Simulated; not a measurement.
## Phonon calculation, with input and output: SiC

SiC (P6₃mc, 8 atoms in the cell), computed with DFT LDA, scalar-relativistic, plane waves, PAW, no spin polarisation.

The structure derives from a Materials Project entry. It belongs to a series of runs on one base structure; here: dielectric tensors at the zone centre.

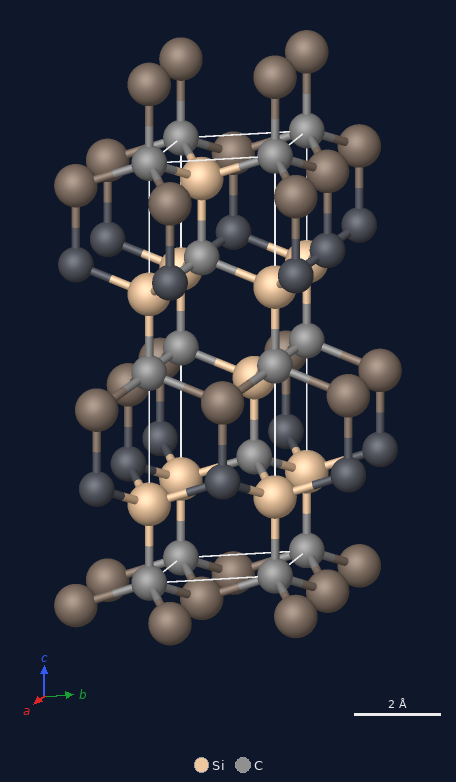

Figure 1. The structure as given in the input (ball-and-stick view of the cell of the calculation, seen slightly off an axis; neighbours outside the cell are drawn fainter).

### Input
```yaml
crystal:
  lattice:
    - [3.0584217968, -2.9e-09, 0.0]
    - [-1.5292108959, 2.6486709729, 0.0]
    - [0.0, 0.0, 10.0121483156]
  atoms:
    - { symbol: Si, position: [0.6666666667, 0.3333333333, 0.9378414641] }
    - { symbol: Si, position: [0.3333333333, 0.6666666667, 0.4378414641] }
    - { symbol: Si, position: [0.0, 0.0, 0.6879005792] }
    - { symbol: Si, position: [0.0, 0.0, 0.1879005792] }
    - { symbol: C, position: [0.6666666667, 0.3333333333, 0.749807778] }
    - { symbol: C, position: [0.3333333333, 0.6666666667, 0.249807778] }
    - { symbol: C, position: [0.0, 0.0, 0.5004491787] }
    - { symbol: C, position: [0.0, 0.0, 0.0004491787] }
basis:
  ecutwfc: 420
kpoints:
  mp_grid: { grid: [12, 12, 4] }
hamiltonian:
  xc: lda
scf:
  occupations: { method: fixed }
output: {}
phonons:
  method: dfpt
  dielectric: true
  rigid_motions: translations
```

Machine: 4 threads of Arm Neoverse N1, 54 GiB of memory available, shared host.

Launched with:
```bash
dft run input.yaml --threads 4 --pin off --max-ram 8192MiB --backend cpu --events-out ev --progress --plain --runs-dir out
```

### Output
```
Engine: dft, aarch64-unknown-linux-gnu
Pseudopotentials: kind: paw
Pseudopotential: Si, paw, valence charge 4, recommended cutoff 420 eV (normal), Si.paw
Pseudopotential: C, paw, valence charge 4, recommended cutoff 420 eV (normal), C.paw
Functional definition: SPW92
  exchange = slater_x
  correlation = pw_c
Crystal: 8 atoms, lattice volume = 81.106 Å³
Basis set: ecut = 420 eV, 1569 PW (Γ), exchange–correlation on 48×48×144 points (8 copies of the dense FFT grid, shifted against one another)
Bands: 24, of which v1, the nominal top of the filled ones, is band 16 counted from 1 (15 counted from 0)
Symmetry: 12 space group operations
k-points: 164 of 576 (irreducible under 2 space group operations, time reversal used)
Non-local potential: Si, projectors of the file, l = 0: 2, l = 1: 2, l = 2: 2
Non-local potential: C, projectors of the file, l = 0: 2, l = 1: 2, l = 2: 1
PAW form: soft (Blöchl's): semilocal exchange-correlation on the pseudo side does not see the compensation charge
PAW frozen core: Si, regenerated for the run's functional, and the local potential with it (the file was generated under x = pbe(κ = 0.804, μ = 0.2195149727645171), c = pbe(β = 0.06672455060314922))
PAW frozen core: C, regenerated for the run's functional, and the local potential with it (the file was generated under x = pbe(κ = 0.804, μ = 0.2195149727645171), c = pbe(β = 0.06672455060314922))
PAW one-centre angular grid: Si, 110 points (default); XC on 64 Gauss nodes
PAW one-centre angular grid: C, 110 points (default); XC on 64 Gauss nodes
Initial density: superposition of atomic densities (neutral atoms: chi_scale 0, normalization atom), corrected by the library's trained network
Initial wavefunctions: pseudopotential atomic-orbital guess
Functional: x = slater, c = lda
SCF iter   1: F=—  HF=-3408.828440 eV  |F-HF|=—  |Δ(HF+E_count)|=         —  Δρ=7.81e-3  dr2=5.09e-2  ethr=1.77e-3  ⟨swp⟩=4.4  Hψ=17702  notcnv=0  defer=949
preconditioner: auto → none  [insulator: Δε(μ)=2.108 eV  Ē_g=11.945 eV  n_scr=6 (ndim 8)  ℏωp=23.3 eV  f_vac=0.000  ε∞_Penn≈4.8]
SCF iter   2: F=—  HF=-3408.814589 eV  |F-HF|=—  |Δ(HF+E_count)|=   1.39e-2  Δρ=3.47e-3  dr2=4.51e-3  ethr=1.59e-4  ⟨swp⟩=2.7  Hψ=7889  notcnv=0  defer=984
SCF iter   3: F=—  HF=-3408.813444 eV  |F-HF|=—  |Δ(HF+E_count)|=   1.14e-3  Δρ=1.45e-3  dr2=6.99e-4  ethr=1.41e-5  ⟨swp⟩=2.4  Hψ=6051  notcnv=0  defer=984
SCF iter   4: F=—  HF=-3408.813314 eV  |F-HF|=—  |Δ(HF+E_count)|=   1.30e-4  Δρ=4.38e-4  dr2=1.23e-4  ethr=2.19e-6  ⟨swp⟩=2.4  Hψ=5544  notcnv=0  defer=906
SCF iter   5: F=—  HF=-3408.813283 eV  |F-HF|=—  |Δ(HF+E_count)|=   3.12e-5  Δρ=6.61e-5  dr2=1.63e-6  ethr=3.84e-7  ⟨swp⟩=2.2  Hψ=5292  notcnv=0  defer=672
SCF iter   6: F=—  HF=-3408.813281 eV  |F-HF|=—  |Δ(HF+E_count)|=   1.45e-6  Δρ=1.10e-5  dr2=9.61e-8  ethr=5.10e-9  ⟨swp⟩=2.8  Hψ=6370  notcnv=0  defer=525
SCF iter   7: F=—  HF=-3408.813281 eV  |F-HF|=—  |Δ(HF+E_count)|=  6.99e-10  Δρ=4.73e-6  dr2=1.24e-8  ethr=3.00e-10  ⟨swp⟩=2.0  Hψ=5248  notcnv=0  defer=525
SCF iter   8: F=—  HF=-3408.813281 eV  |F-HF|=—  |Δ(HF+E_count)|=  4.03e-10  Δρ=1.02e-6  dr2=3.30e-10  ethr=3.89e-11  ⟨swp⟩=2.4  Hψ=5417  notcnv=0  defer=525
SCF iter   9: F=-3408.813281 eV  HF=-3408.813281 eV  |F-HF|=1.36e-12  |Δ(HF+E_count)|=  1.49e-10  Δρ=1.36e-7  dr2=7.36e-12  ethr=1.00e-12  ⟨swp⟩=13.0  Hψ=25708  notcnv=0
SCF 1 converged in 9 iterations: F = -3408.813281 eV  dr2 = 7.36e-12
  greatest PAW one-centre occupation: 0.640 electrons in one spin orbital (limit 2), on the C atom at site 5 (counted from 0), in its partial waves of l = 0
DFPT response loops at Γ: preconditioner auto → Resta (q_TF=auto, 2.337 Å⁻¹)  ε∞=5.2 (no band partly filled); β = 1.00, the filter's whole step (`scf.mixing.beta` (0.50) is not read by the response loops at its default; to damp them type it under 1.00, their step now; it binds the ground state too); Broyden in place of MSR1
── the response to a field inside a basis, on 12×12×4 k-points: an SCF that follows is theirs, and a resumed run solves both again ──
Bands: 17, of which v1, the nominal top of the filled ones, is band 16 counted from 1 (15 counted from 0)
k-points: 84 of 576 (irreducible under 4 space group operations, time reversal used)
Initial density: handed on by an earlier stage of this run
Initial wavefunctions: pseudopotential atomic-orbital guess (no wavefunctions were taken with the density)
Eigensolver: Dense (84 Hₖ)
SCF iter   1: F=—  HF=-3408.804736 eV  |F-HF|=—  |Δ(HF+E_count)|=         —  Δρ=2.32e-4  dr2=1.03e-5  ethr=1.00e-1
preconditioner: auto → none  [insulator: Δε(μ)=2.330 eV  Ē_g=9.794 eV  n_scr=6 (ndim 8)  ℏωp=23.3 eV  f_vac=0.000  ε∞_Penn≈6.7]
SCF iter   2: F=—  HF=-3408.804736 eV  |F-HF|=—  |Δ(HF+E_count)|=   1.23e-7  Δρ=1.08e-4  dr2=2.05e-6  ethr=3.22e-8
SCF iter   3: F=—  HF=-3408.804737 eV  |F-HF|=—  |Δ(HF+E_count)|=   5.14e-7  Δρ=2.66e-5  dr2=3.84e-7  ethr=6.42e-9
SCF iter   4: F=-3408.804737 eV  HF=-3408.804737 eV  |F-HF|=3.55e-11  |Δ(HF+E_count)|=   9.28e-8  Δρ=3.19e-6  dr2=3.25e-9  ethr=1.20e-9
SCF 1 converged in 4 iterations: F = -3408.804737 eV  dr2 = 3.25e-9
DFPT response loops at Γ: preconditioner auto → Resta (q_TF=auto, 2.337 Å⁻¹)  ε∞=5.1 (no band partly filled); β = 1.00, the filter's whole step (`scf.mixing.beta` (0.50) is not read by the response loops at its default; to damp them type it under 1.00, their step now; it binds the ground state too); Broyden in place of MSR1
SCF converged after 9 iterations
Free energy (F): -3408.813281 eV
Harris-Foulkes:  -3408.813281 eV  (|F-HF|=1.36e-12)
Internal energy: -3408.813281 eV  (E = F + TS)
E sigma→0 (E₀):  -3408.813281 eV
Fermi energy:    9.567186 eV
--- Per-component energies (eV) ---
  E_band       = 114.647634
  E_kinetic    = 547.259671
  E_local      = -421.780025  (includes V_loc(G=0)·N_el)
  E_nonlocal   = 216.706428
  E_hartree    = 127.129718
  E_xc         = -420.372870
  E_vxc        = -439.443351  (∫ρ·V_xc dr)
  E_paw        = -2312.314840  (= ΣΔE_a)
  E_vpaw       = -42.354569  (= ΣTr[D̂ρ^β])
  E_aug_tail   = 0.000061  (compensation charges beyond the density's cutoff)
  E_ewald      = -1146.030076
  E_core_change = 0.588653  (= ΣΔE_core)
  E_smearing   = -0.000000  (= −TS)
  E_closure    = -0.000000  (closes the sum)
  Σ components = -3408.813281   (vs F -3408.813281, Δ=0.00e0)
--- Band table (eV; the first three rows and the last of 164) ---
  k-point 0: bands = ["-5.9880", "-4.7856", "-4.7494", "-2.2955", "0.8254", "5.1723", "5.2105", "8.3725", "8.3725", "8.8368", "8.8368", "8.9797", "8.9797", "9.5149", "9.5672", "9.5672", "14.7797", "15.3513", "15.9911", "16.1041", "16.5603", "16.5603", "16.5672", "16.5672"]
  k-point 1: bands = ["-5.9101", "-5.2942", "-4.1141", "-2.6535", "1.3083", "3.7388", "6.6616", "8.4094", "8.4094", "8.6828", "8.6828", "9.0911", "9.1508", "9.1508", "9.5113", "9.5113", "14.8327", "15.2042", "16.1785", "16.3606", "16.6000", "16.6000", "16.6022", "16.6022"]
  k-point 2: bands = ["-5.6775", "-5.6775", "-3.3726", "-3.3726", "2.3975", "2.3975", "8.0308", "8.0308", "8.5172", "8.5172", "8.5172", "8.5172", "9.3593", "9.3593", "9.3593", "9.3593", "14.9848", "14.9848", "16.4719", "16.4719", "16.6422", "16.6422", "16.6422", "16.6422"]
  k-point 163: bands = ["-2.6416", "-2.6416", "-0.9845", "-0.9845", "2.1588", "2.1588", "3.1211", "3.1211", "4.7486", "4.7486", "5.2871", "5.2871", "6.0108", "6.0108", "7.8952", "7.8952", "13.4027", "13.4027", "15.3040", "15.3040", "16.5024", "16.5024", "17.9813", "17.9813"]
--- Phonons (Γ-DFPT): 8 representative perturbations + reference, on 164 of 576 k-points (Σ response iterations 24) ---
  k mesh reduced under 2 symmetry operations, with k and −k counted as one. Each operation leaves every solved perturbation unchanged. A smaller set is not considered because the run solves the response to a homogeneous field
  ASR residual: 5.493e-5 → 0.000e0 eV/Å²; symmetrization residual: 2.340e-6 eV/Å²
  ASR residual per site (eV/Å²): 2.43e-5 2.43e-5 1.01e-5 1.01e-5 5.49e-5 5.49e-5 5.43e-5 5.43e-5
  Γ frequencies (cm⁻¹): 0.00 0.00 0.00 191.56 191.56 199.48 199.48 258.63 258.63 399.88 408.00 607.40 772.40 772.40 780.54 780.54 784.08 788.48 788.48 799.59 799.59 839.71 914.03 923.16
  ε∞ (high-frequency dielectric tensor):
        6.957573     0.000000    -0.000000
        0.000000     6.957573     0.000000
       -0.000000     0.000000     7.257869
  ε⁰ (static dielectric tensor: ions relaxed, cell fixed):
       10.273305     0.000000    -0.000000
        0.000000    10.273305     0.000000
       -0.000000     0.000000    10.957401
  ε⁰ − ε∞ (ionic part):
        3.315731     0.000000    -0.000000
        0.000000     3.315731     0.000000
       -0.000000     0.000000     3.699531
  softest optical mode at Γ: 191.56 cm⁻¹; the repairs (sum rule, projections) moved no ω² at Γ by more than (1.59 cm⁻¹)²
  Born effective charges Z* (e; rows j = field, columns β = displacement):
    site 0:
         2.70626    0.00000   -0.00000
         0.00000    2.70626    0.00000
        -0.00000    0.00000    2.66517
    site 1:
         2.70626    0.00000   -0.00000
         0.00000    2.70626    0.00000
        -0.00000    0.00000    2.66517
    site 2:
         2.71493    0.00000   -0.00000
         0.00000    2.71493    0.00000
        -0.00000    0.00000    2.94633
    site 3:
         2.71493    0.00000   -0.00000
         0.00000    2.71493    0.00000
        -0.00000    0.00000    2.94633
    site 4:
        -2.73179   -0.00000    0.00000
        -0.00000   -2.73179   -0.00000
         0.00000   -0.00000   -2.77048
    site 5:
        -2.73179   -0.00000    0.00000
        -0.00000   -2.73179   -0.00000
         0.00000   -0.00000   -2.77048
    site 6:
        -2.68940   -0.00000    0.00000
        -0.00000   -2.68940   -0.00000
         0.00000   -0.00000   -2.84102
    site 7:
        -2.68940   -0.00000    0.00000
        -0.00000   -2.68940   -0.00000
         0.00000   -0.00000   -2.84102
  Z* charge neutrality: 3.422e-3 e pre-enforcement
  solved inside a basis spanned on kpoints, on 12×12×4 k-points, its susceptibility summed on 16×16×4: ε∞ is read to err by 2.6e-2, Z* by 1.2e-2 e (field_mesh: kpoints solves on kpoints); Z* is corrected for what the basis lacks
  optical modes at Γ without the LO–TO term, one row a degenerate level:
      ω (cm⁻¹)  modes    IR ((D/Å)²/amu)
        191.56      2             0.0000
        199.48      2             0.0000
        258.63      2             0.0034
        399.88      1             0.0000
        408.00      1             0.0000
        607.40      1             0.1637
        772.40      2             0.0784
        780.54      2             0.0000
        784.08      1            85.9112
        788.48      2             0.0000
        799.59      2           161.1120
        839.71      1             0.3506
        914.03      1             0.0000
        923.16      1             0.0000
  optical modes at Γ + LO–TO along q̂ = [1.0000, 0.0000, 0.0000]:
      ω (cm⁻¹)  modes    IR ((D/Å)²/amu)
        191.56      2             0.0000
        199.48      2             0.0000
        258.63      1             0.0017
        258.64      1             0.0007
        399.88      1             0.0000
        408.00      1             0.0000
        607.40      1             0.1637
        772.40      1             0.0392
        772.41      1             0.0006
        780.54      2             0.0000
        784.08      1            85.9112
        788.48      2             0.0000
        799.59      1            80.5560
        839.71      1             0.3506
        914.03      1             0.0000
        923.16      1             0.0000
        971.57      1            80.5956
  optical modes at Γ + LO–TO along q̂ = [0.0000, 1.0000, 0.0000]:
      ω (cm⁻¹)  modes    IR ((D/Å)²/amu)
        191.56      2             0.0000
        199.48      2             0.0000
        258.63      1             0.0017
        258.64      1             0.0007
        399.88      1             0.0000
        408.00      1             0.0000
        607.40      1             0.1637
        772.40      1             0.0392
        772.41      1             0.0006
        780.54      2             0.0000
        784.08      1            85.9112
        788.48      2             0.0000
        799.59      1            80.5560
        839.71      1             0.3506
        914.03      1             0.0000
        923.16      1             0.0000
        971.57      1            80.5956
  optical modes at Γ + LO–TO along q̂ = [0.0000, 0.0000, 1.0000]:
      ω (cm⁻¹)  modes    IR ((D/Å)²/amu)
        191.56      2             0.0000
        199.48      2             0.0000
        258.63      2             0.0034
        399.88      1             0.0000
        408.00      1             0.0000
        607.61      1             0.0317
        772.40      2             0.0784
        780.54      2             0.0000
        788.48      2             0.0000
        799.59      2           161.1120
        839.40      1             0.0571
        914.03      1             0.0000
        923.16      1             0.0000
        963.42      1            86.3367
```

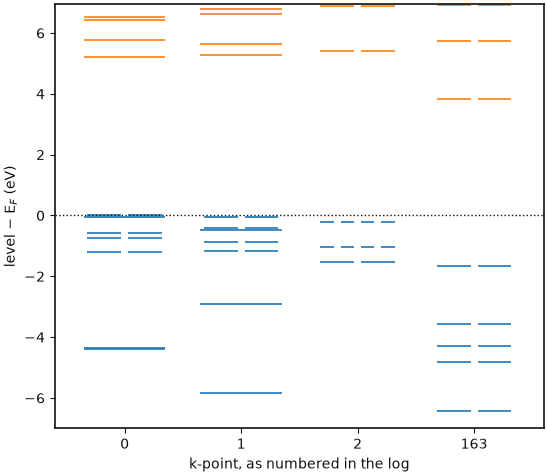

Figure 2. Kohn–Sham levels near the Fermi level (dotted) at the few k-points that the log prints; levels within 0.02 eV of each other stand side by side. Among these points the highest filled and lowest empty levels are 3.84 eV apart; the gap on the full mesh, 2.18 eV, has an edge at a point that isn't printed.

### Summary

```json
{"quantity": "outcome", "value": "converged"}
{"quantity": "space group (tolerance 0.01 Å)", "value": "P6₃mc (186)"}
{"quantity": "electrons treated", "value": "32"}
{"quantity": "free energy", "value": "−3408.8133 eV"}
{"quantity": "Fermi energy", "value": "9.567 eV"}
{"quantity": "gap on the k-point mesh", "value": "2.18 eV"}
{"quantity": "ε∞ (xx, yy, zz)", "value": "6.96, 6.96, 7.26"}
{"quantity": "wall time", "value": "3.4 min (CPU time 13 min)"}
{"quantity": "peak memory", "value": "1.6 GiB"}
```
